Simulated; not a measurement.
# CH6BO (charge +1): single-point calculation

System: CH6BO, charge +1.
Method: RKS PBE0-D4/def2-TZVPP.

The geometry comes from this level: PBE0-D4/def2-TZVP.

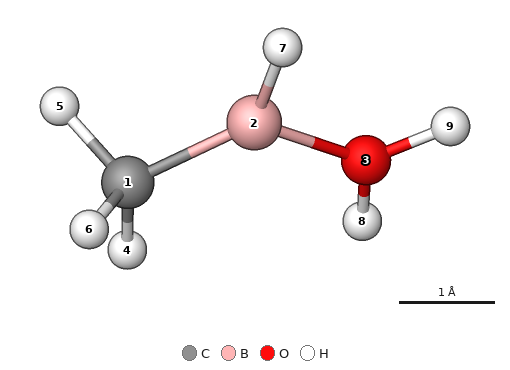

Fig. 1: The structure as given in the input (ball-and-stick view, seen at a tilt; atoms are numbered from 1 in the order of the input). Bond lengths as drawn: B–C 1.52 Å, B–H 1.18 Å, B–O 1.46 Å, C–H 1.09 to 1.10 Å and H–O 0.97 Å.

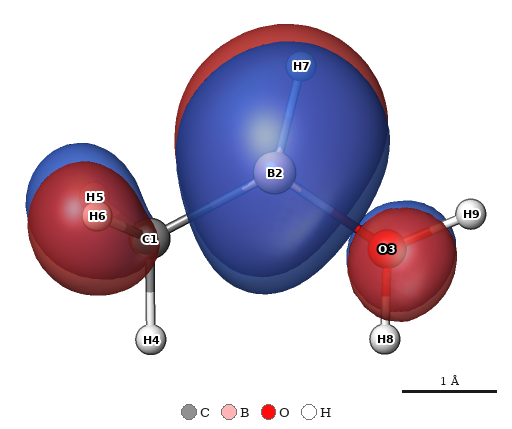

Fig. 2: The LUMO at ±0.1 Å⁻³ᐟ² (blue and red are the two phases), seen face on. By Hirshfeld shares it lies mainly on B2 (60 %), C1 (10 %), O3 (10 %) and H7 (10 %). Its energy is −6.41 eV.

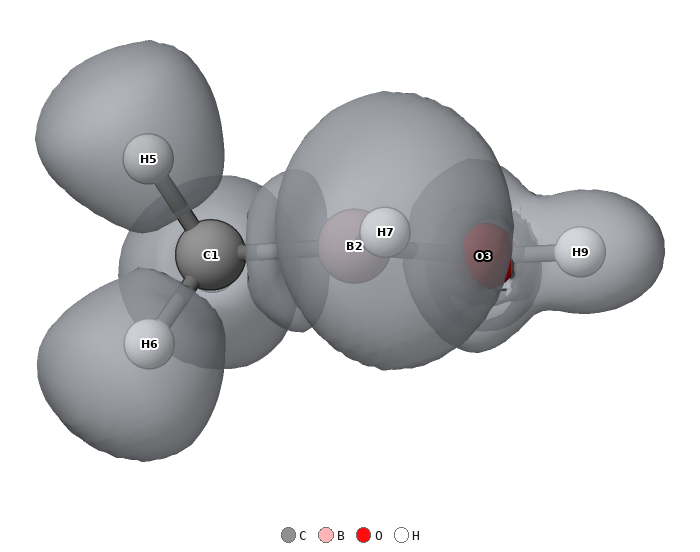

Fig. 3: Isosurface of the electron localisation function at 0.8 (grey), seen from the side. Core shells and regions of very low density are left out.

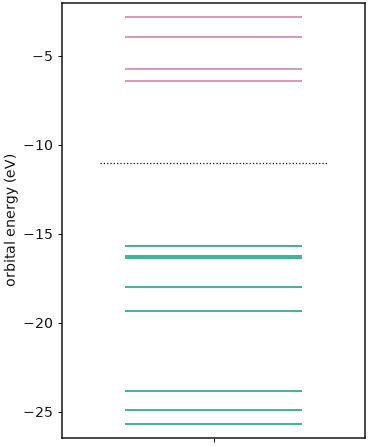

Fig. 4: Orbital energies near the frontier; the dotted line parts filled from empty levels, and levels within 0.02 eV of each other stand side by side. Highest filled −15.69 eV, lowest empty −6.41 eV, 9.28 eV apart.

These pictures come from the run below.

## The input
```yaml
crystal:
  periodic: [false, false, false]
  atoms:
    - {symbol: C, position_ang: [-0.443744, 0.680141, -0.249670]}
    - {symbol: B, position_ang: [0.766414, -0.167241, 0.093461]}
    - {symbol: O, position_ang: [0.529287, -1.498397, 0.653802]}
    - {symbol: H, position_ang: [-1.427516, 0.243851, -0.066037]}
    - {symbol: H, position_ang: [-0.377659, 0.972923, -1.306057]}
    - {symbol: H, position_ang: [-0.370227, 1.629269, 0.298393]}
    - {symbol: H, position_ang: [1.927682, 0.039270, -0.003425]}
    - {symbol: H, position_ang: [-0.362493, -1.854079, 0.810925]}
    - {symbol: H, position_ang: [1.248646, -2.103598, 0.901569]}
basis:
  gaussian: {orbitals: def2-TZVPP}
total_charge: 1
hamiltonian: {xc: pbe0, dispersion: d4}
output: {orbitals: {seedname: orbitals}}
```

Launch command:
```bash
dft run in.yaml --threads 2 --pin off --events-out ev --progress --plain --max-ram 4352MiB
```

## Output
```
Functional definition: PBE0
  name "PBE0"
  cite "Adamo & Barone, J. Chem. Phys. 110, 6158 (1999) doi:10.1063/1.478522"
  cite "Perdew, Burke & Ernzerhof, Phys. Rev. Lett. 77, 3865 (1996) doi:10.1103/PhysRevLett.77.3865"
  parent pbe
  parameter a = 0.25
  parameter kappa = 0.804
  parameter beta = 0.06672455060314922
  exchange = (1 - a)*pbe_x(kappa = kappa, mu = beta*pi^2/3) + a*exact_x
  correlation = pbe_c(beta = beta)
854 factors; their error is unknown
mean field evaluation 1: about -3834.1641 eV, gradient 8.8e1 eV
mean field evaluation 2: about -3828.6060 eV, gradient 1.0e2 eV
mean field evaluation 4: about -3848.1327 eV, gradient 5.1e0 eV
mean field evaluation 8: about -3848.1885 eV, gradient 2.3e-2 eV
mean field evaluation 16: about -3848.1867 eV, gradient 2.9e-5 eV
mean field -3848.18666407 eV, -141.4182515100 hartree, gradient 2.9e-5 eV, S^2 0.000000; 0 other end points of the search recorded, 0 dependent functions left out
reference -3848.18669024 eV, -141.4182524718 hartree; 12, 12 occupied and 165, 165 virtual orbitals, 854 factors
Total energy: -3848.25133251 eV, -141.4206280313 hartree
```

## Results in brief

| quantity | value |
| --- | --- |
| outcome | converged |
| total energy | −3848.2513 eV |
| mean-field energy | −3848.1867 eV |
| dispersion energy | −0.0646 eV |
| SCF solution under orbital rotations | stable |
| HOMO | −15.69 eV |
| LUMO | −6.41 eV |
| hardware | 2 threads of Arm Neoverse V1, 23 GiB of memory available, shared host |
| wall time | 1.8 s (CPU time 3.5 s) |
| peak memory | 0.27 GiB |
